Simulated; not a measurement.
## Electronic structure of TiAl in real space

Input file:

```
crystal:
  lattice:
    - [2.8373, 0.0, 0.0]
    - [0.0, 2.8373, 0.0]
    - [0.0, 0.0, 4.0591]
  atoms:
    - { symbol: Ti, position: [0.0, 0.0, 0.0] }
    - { symbol: Al, position: [0.5, 0.5, 0.5] }
hamiltonian:
  xc: { exchange: pbesol, correlation: pbesol, exx: { coeff: 0.25 } }
  pseudopotentials: { kind: paw }
kpoints:
  mp_grid: { grid: [5, 5, 4] }
scf:
  occupations: { method: fermi_dirac, width: 0.05 }
output:
  forces: true
  stress: true
  eigenvalues: true
  write_density: true
  write_potential: true
  elf: true
  volumetric_format: npy
relax:
  f_tol: 0.01
  max_steps: 40
  cell: { stress_tol: 0.05 }
```

Below, planes, directions and counts refer to the conventional cell (a = 2.79 Å, b = 2.79 Å, c = 4.03 Å, α = 90.00°, β = 90.00°, γ = 90.00°).

The fields are those of the run's last geometry, not of the input's.

Space group P4/mmm.

Computed with an electronic-structure code, Kohn-Sham DFT of a periodic cell, PBEsol0, built-in PAW.

In a PAW calculation such maps are meaningful between the atoms, not at the nuclei.

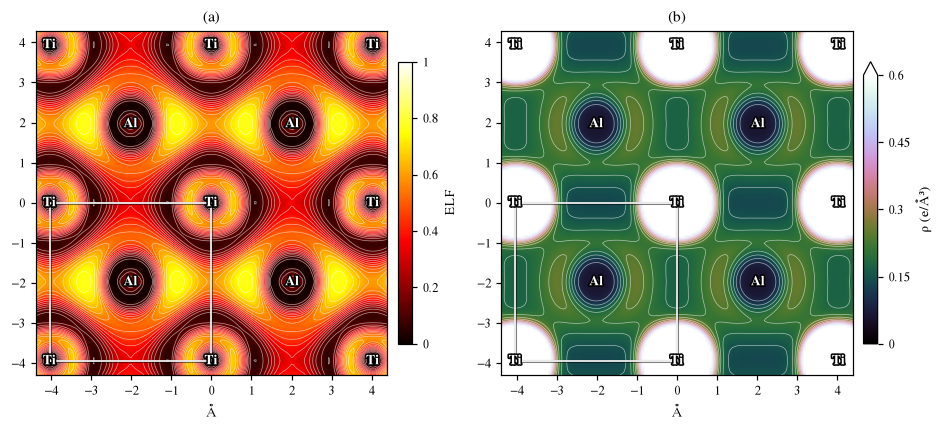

Figure 1. (a) ELF; (b) valence pseudo-density on the (11̄0) plane of the conventional cell.

Q: Read the bonding off the picture.

A:
- The section cuts through Ti and Al sites.
- Ti–Al (2.82 Å): ρ at the midpoint is about 0.21 e/Å³; the ELF is about 0.35 at the midpoint.
- Between the atoms the lowest density in this plane is 0.13 e/Å³.
- The features right at Ti lie inside the PAW spheres, where the map follows smoothed inner orbitals and isn't to be read closely.

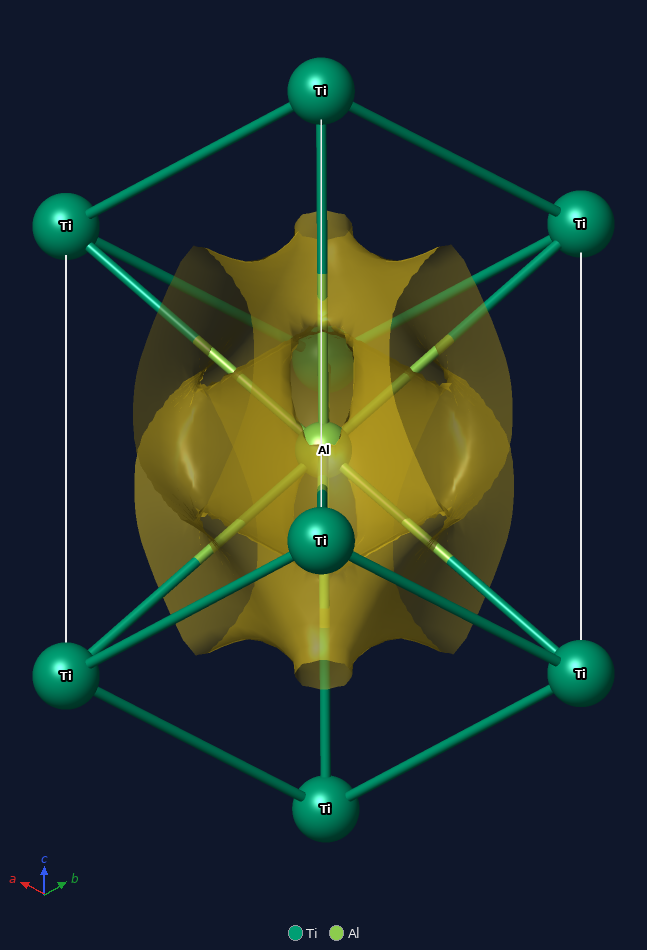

Figure 2. Isosurface of the electron localisation function at 0.55 (yellow), seen at an oblique angle. Only the valence region is drawn (cores and ρ < 0.01 e/Å³ removed). Sticks mark near contacts.

Q: Where are the electrons localised?

A: The ELF exceeds this value in one network that runs through the whole crystal, counted in one cell of 2 atoms. Regions shared between cells count once. Along the contacts the grid gives the following. Al–Al (2.79 Å): the ELF peaks at about 0.75 between the atoms. Ti–Ti (2.79 Å): the ELF is about 0.35 at the midpoint.

Q: Does the calculation give a band gap?

A: It is gapless in this calculation (a metal or semimetal).

Run time: the PBEsol0 cell relaxation behind this (2 atoms in its input) took 61 s of wall time on one NVIDIA H100 GPU, with 2 threads of AMD EPYC 7R13 (Zen 3). The host was shared with other jobs. The program was a development build.
